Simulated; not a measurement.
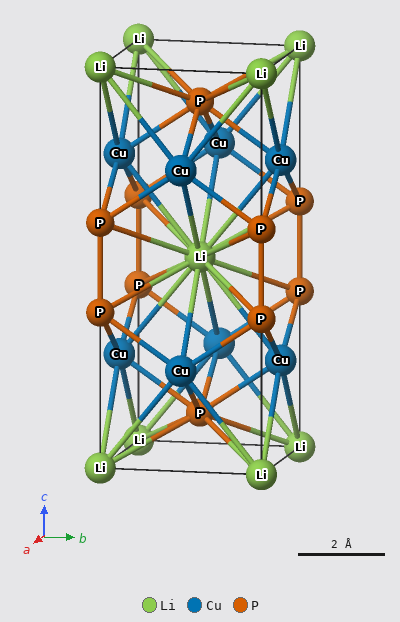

**Figure 1.** The input geometry (ball-and-stick view of the cell 2 times as large as that of the calculation, set on its symmetry axes, seen slightly off an axis). An atom can appear more than once, as a periodic image.

**Single-point calculation of LiCu2P2**

The run: single-point calculation of LiCu2P2 (I4/mmm, 5 atoms in the cell). Method and program: DFT PBEsol, scalar-relativistic, plane waves, PAW, no spin polarisation.

The structure derives from an entry of the Crystallography Open Database. It belongs to a series of runs on one base structure; here: the database's cell and atoms. Figures and captions count atoms from 1; the log counts them from 0 in places.

### Input file
```yaml
crystal:
  lattice:
    - [-1.9435, 1.9435, 4.775]
    - [1.9435, -1.9435, 4.775]
    - [1.9435, 1.9435, -4.775]
  atoms:
    - { symbol: Li, position: [0.0, 0.0, 0.0] }
    - { symbol: Cu, position: [0.75, 0.25, 0.5] }
    - { symbol: Cu, position: [0.25, 0.75, 0.5] }
    - { symbol: P, position: [0.388, 0.388, 0.0] }
    - { symbol: P, position: [0.612, 0.612, 0.0] }
basis:
  ecutwfc: 420
kpoints:
  mp_grid: { grid: [14, 14, 14] }
hamiltonian:
  xc: pbesol
scf:
  occupations: { method: gaussian, width: 0.1 }
output:
  forces: true
  stress: true
  eigenvalues: true
  populations: true
```

Launch command:
```bash
dft run input.yaml --threads 1 --pin off --max-ram 2560MiB --backend cpu --events-out ev --progress --plain --runs-dir out
```

### The program's output
```
basis.fft_grid_basis auto: the FFT boxes are laid along the combinations [[1, 0, 1], [0, 1, 1], [0, 0, 1]] of the cell's own vectors, 3.887, 3.887 and 5.510 Å long. The dense box has 27×27×40 points. Along the cell's own vectors, as sized, it would have 40×40×40, 2.19 times as many. Of the 16 symmetry operations that the crystal satisfies within crystal.symmetry.tolerance (time reversal apart; of a slab, those that keep its plane) the dense box along the cell's own vectors carries 16, and the one as laid loses 12 of those. basis.fft_grid_basis: typed keeps the cell's own vectors: state it where this run's energies or levels are differenced outside the engine with another run's, or held beside a run that keeps those vectors.
Engine: dft, aarch64-unknown-linux-gnu
Pseudopotentials: kind: paw
Pseudopotential: Li, paw, valence charge 3, recommended cutoff 420 eV (normal), Li.paw
Pseudopotential: Cu, paw, valence charge 19, recommended cutoff 420 eV (normal), Cu.paw
Pseudopotential: P, paw, valence charge 5, recommended cutoff 420 eV (normal), P.paw
Functional definition: PBEsol
  exchange = pbesol_x
  correlation = pbesol_c
Crystal: 5 atoms, lattice volume = 72.144 Å³
Basis set: ecut = 420 eV, 1387 PW (Γ), FFT grids on a1+a3, a2+a3, a3, exchange–correlation on 54×54×80 points (8 copies of the dense FFT grid, shifted against one another)
Bands: 31, of which v1, the nominal top of the filled ones, is band 26 counted from 1 (25 counted from 0)
Symmetry: 16 space group operations
Space group: I4/mmm (ITA 139), of the structure as read, at distance tolerance 4.2e-5 Å
k-points: 244 of 2744
Non-local potential: Li, projectors of the file, l = 0: 3, l = 1: 2, l = 2: 1
Non-local potential: Cu, projectors of the file, l = 0: 3, l = 1: 2, l = 2: 3, l = 3: 1
Non-local potential: P, projectors of the file, l = 0: 2, l = 1: 2, l = 2: 2
PAW form: soft (Blöchl's): semilocal exchange-correlation on the pseudo side does not see the compensation charge
PAW frozen core: Cu, regenerated for the run's functional, and the local potential with it (the file was generated under x = pbe(κ = 0.804, μ = 0.2195149727645171), c = pbe(β = 0.06672455060314922))
PAW frozen core: P, regenerated for the run's functional, and the local potential with it (the file was generated under x = pbe(κ = 0.804, μ = 0.2195149727645171), c = pbe(β = 0.06672455060314922))
PAW one-centre angular grid: Li, 110 points (default); XC on 64 Gauss nodes
PAW one-centre angular grid: Cu, 590 points (default); XC on 64 Gauss nodes
PAW one-centre angular grid: P, 110 points (default); XC on 64 Gauss nodes
Initial density: superposition of atomic densities (neutral atoms: chi_scale 0, normalization atom), corrected by the library's trained network
Initial wavefunctions: pseudopotential atomic-orbital guess
Functional: x = pbesol(κ = 0.804, μ = 0.12345679012345678), c = pbesol(β = 0.046)
SCF iter   1: F=—  HF=-14862.399158 eV  |F-HF|=—  |Δ(HF+E_count)|=         —  Δρ=9.88e-3  dr2=4.26e-2  ethr=1.77e-3  ⟨swp⟩=6.3  Hψ=33368  notcnv=0
preconditioner: auto → Kerker (q_TF=auto, 2.575 Å⁻¹)  [metal: Δε(μ)=0.026 eV  Ē_g=8.112 eV  σ=0.100 eV  W_gap=0.15  n_scr=22 (ndim 8)  ℏωp=25.1 eV  f_vac=0.000  D(μ)=1.13/eV (n_scr^D=2)]
SCF iter   2: F=—  HF=-14862.388961 eV  |F-HF|=—  |Δ(HF+E_count)|=   1.02e-2  Δρ=2.07e-3  dr2=6.39e-3  ethr=8.36e-5  ⟨swp⟩=2.1  Hψ=14226  notcnv=0  defer=147
SCF iter   3: F=—  HF=-14862.387718 eV  |F-HF|=—  |Δ(HF+E_count)|=   1.24e-3  Δρ=1.71e-3  dr2=3.00e-3  ethr=1.25e-5  ⟨swp⟩=2.2  Hψ=9565  notcnv=0  defer=147
SCF iter   4: F=—  HF=-14862.386934 eV  |F-HF|=—  |Δ(HF+E_count)|=   7.84e-4  Δρ=4.33e-4  dr2=1.57e-4  ethr=5.89e-6  ⟨swp⟩=2.0  Hψ=11108  notcnv=0  defer=147
SCF iter   5: F=—  HF=-14862.386906 eV  |F-HF|=—  |Δ(HF+E_count)|=   2.77e-5  Δρ=1.37e-4  dr2=2.06e-5  ethr=3.08e-7  ⟨swp⟩=2.0  Hψ=11007  notcnv=0  defer=147
SCF iter   6: F=—  HF=-14862.386921 eV  |F-HF|=—  |Δ(HF+E_count)|=   1.49e-5  Δρ=6.06e-5  dr2=5.45e-6  ethr=4.04e-8  ⟨swp⟩=2.0  Hψ=10873  notcnv=0  defer=147
SCF iter   7: F=—  HF=-14862.386920 eV  |F-HF|=—  |Δ(HF+E_count)|=   1.15e-6  Δρ=2.96e-5  dr2=8.58e-7  ethr=1.07e-8  ⟨swp⟩=2.3  Hψ=11033  notcnv=0  defer=147
SCF iter   8: F=-14862.386920 eV  HF=-14862.386920 eV  |F-HF|=2.98e-9  |Δ(HF+E_count)|=   1.89e-7  Δρ=9.46e-6  dr2=5.43e-8  ethr=1.96e-10  ⟨swp⟩=8.8  Hψ=41544  notcnv=0
SCF 1 converged in 8 iterations: F = -14862.386920 eV  dr2 = 5.43e-8
  greatest PAW one-centre occupation: 1.000 electrons in one spin orbital (limit 2), on the Cu atom at site 2 (counted from 0), in its partial waves of l = 0
```

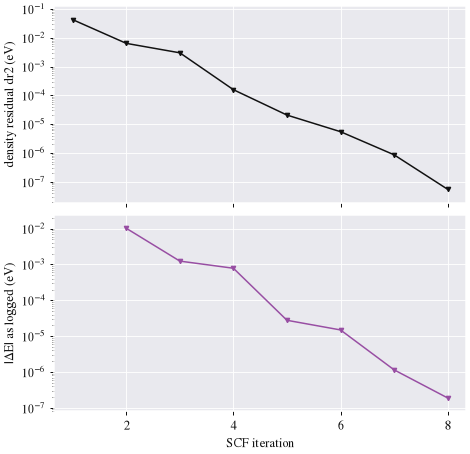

**Figure 2.** Convergence of the self-consistent field: density residual dr2 and size of the energy change against the SCF iteration. The residual falls at every step.

```
SCF converged after 8 iterations
Free energy (F): -14862.386920 eV
Harris-Foulkes:  -14862.386920 eV  (|F-HF|=2.98e-9)
Internal energy: -14862.381196 eV  (E = F + TS)
E sigma→0 (E₀):  -14862.384058 eV
Entropy (-TS):   -0.005723 eV (-1.145 meV/atom)
Fermi energy:    10.257918 eV
--- Per-component energies (eV) ---
  E_band       = -1018.634801
  E_kinetic    = 764.097305
  E_local      = -11949.267459  (includes V_loc(G=0)·N_el)
  E_nonlocal   = 818.395291
  E_hartree    = 5321.581255
  E_xc         = -312.193736
  E_vxc        = -367.967187  (∫ρ·V_xc dr)
  E_paw        = -4381.092186  (= ΣΔE_a)
  E_vpaw       = -927.040486  (= ΣTr[D̂ρ^β])
  E_aug_tail   = 0.000609  (compensation charges beyond the density's cutoff)
  E_ewald      = -5124.406872
  E_core_change = 0.504597  (= ΣΔE_core)
  E_smearing   = -0.005723  (= −TS)
  E_closure    = -0.000000  (closes the sum)
  Σ components = -14862.386920   (vs F -14862.386920, Δ=0.00e0)
--- Forces (eV/Å), atoms counted from 1 ---
  atom   1  Li    -0.00000000     0.00000000    -0.00000000
  atom   2  Cu    -0.00000000     0.00000000     0.00000000
  atom   3  Cu    -0.00000000     0.00000000     0.00000000
  atom   4  P      0.00000000    -0.00000000    -0.50735387
  atom   5  P      0.00000000     0.00000000     0.50735387
  max |Σ_I F_I| component: 2.78e-17 eV/Å
--- Stress (GPa, compression-positive) ---
       -3.934273       0.000000       0.000000
        0.000000      -3.934273       0.000000
        0.000000      -0.000000      -3.180366
  P = ⅓ Tr σ = -3.6830 GPa (-36.830 kbar)
--- Band table (eV; the first three rows and the last of 244) ---
  k-point 0: bands = ["-102.6818", "-102.6786", "-60.2205", "-60.2205", "-60.2046", "-60.2005", "-60.1982", "-60.1982", "-36.0265", "-3.4632", "0.7254", "2.8297", "5.2477", "5.2477", "5.9469", "6.0280", "6.6091", "6.6091", "6.9208", "7.0647", "7.3034", "7.7734", "8.6591", "8.6591", "9.4614", "9.4614", "12.6846", "12.7399", "13.1744", "13.5833", "17.3812"]
  k-point 1: bands = ["-102.6817", "-102.6787", "-60.2206", "-60.2193", "-60.2045", "-60.2006", "-60.1994", "-60.1981", "-36.0265", "-3.4111", "0.7279", "2.8749", "5.1795", "5.2545", "5.9792", "6.0499", "6.5475", "6.6452", "6.9050", "7.0526", "7.2712", "7.6068", "8.4760", "8.6151", "9.2303", "9.4053", "12.9310", "13.0497", "13.5262", "13.9919", "16.5961"]
  k-point 2: bands = ["-102.6815", "-102.6789", "-60.2209", "-60.2159", "-60.2042", "-60.2028", "-60.2009", "-60.1979", "-36.0264", "-3.2607", "0.7334", "3.0030", "5.0108", "5.2694", "6.0618", "6.0987", "6.2945", "6.7755", "6.8564", "7.0197", "7.1860", "7.2922", "8.0661", "8.5451", "8.7312", "9.2582", "13.6103", "13.7438", "14.3761", "15.0277", "15.2277"]
  k-point 243: bands = ["-102.6819", "-102.6787", "-60.2205", "-60.2205", "-60.2046", "-60.2005", "-60.1982", "-60.1982", "-36.0265", "-2.6678", "-1.4327", "4.2582", "5.7206", "5.7206", "5.9542", "6.0044", "6.0044", "6.1595", "6.9376", "7.3062", "7.6510", "7.6510", "7.7733", "8.6676", "11.6001", "11.7856", "12.2427", "12.2427", "12.2515", "14.4547", "14.4547"]
--- Löwdin populations: 5 sites ---
  site symbol       q [e]
     0     Li      2.3730
     1     Cu     18.4152
     2     Cu     18.4152
     3      P      5.6273
     4      P      5.6273
  spilling = 0.010629 (of n_electrons = 51.000000)
```

### File populations.tsv
```
# site	symbol	l	j	q
# orbitals = lowdin
# n_electrons = 51.000000
# spilling = 0.010629
0	Li	0_1S	-	1.986359
0	Li	0_2S	-	0.386658
1	Cu	0_3S	-	1.994260
1	Cu	0_4S	-	0.695276
1	Cu	1_3P	-	5.998029
1	Cu	2_3D	-	9.727596
2	Cu	0_3S	-	1.994260
2	Cu	0_4S	-	0.695276
2	Cu	1_3P	-	5.998029
2	Cu	2_3D	-	9.727596
3	P	0_3S	-	1.563149
3	P	1_3P	-	4.064131
4	P	0_3S	-	1.563149
4	P	1_3P	-	4.064131
```

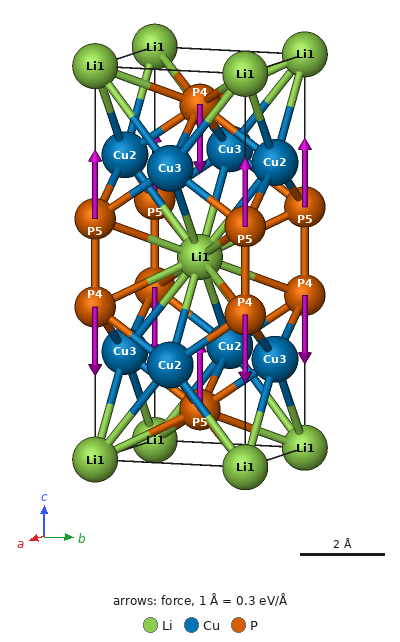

**Figure 3.** Forces on the atoms as pink arrows (ball-and-stick view of the cell 2 times as large as that of the calculation, set on its symmetry axes, seen slightly off an axis; atoms are numbered from 1 in the order of the input). The largest act on P4, P5 (0.51 eV/Å). The geometry is not a stationary point of this energy.

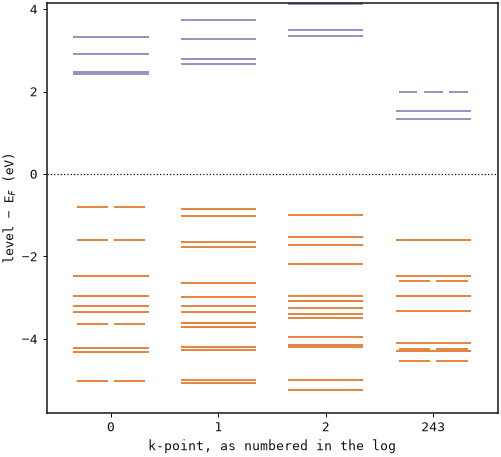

**Figure 4.** Kohn–Sham levels near the Fermi level (dotted) at the few k-points that the log prints; levels within 0.02 eV of each other stand side by side. The system is metallic on the full mesh.

### Summary

```csv
quantity,value
outcome,converged
space group (tolerance 0.01 Å),I4/mmm (139)
electrons treated,51
free energy,−14862.3869 eV
Fermi energy,10.258 eV
gap on the k-point mesh,none (metallic)
pressure,−3.68 GPa
largest force (length of the vector),0.507 eV/Å
hardware,"1 thread of Arm Neoverse V1, 24 GiB of memory available, shared host"
wall time,37 s
peak memory,0.62 GiB
```
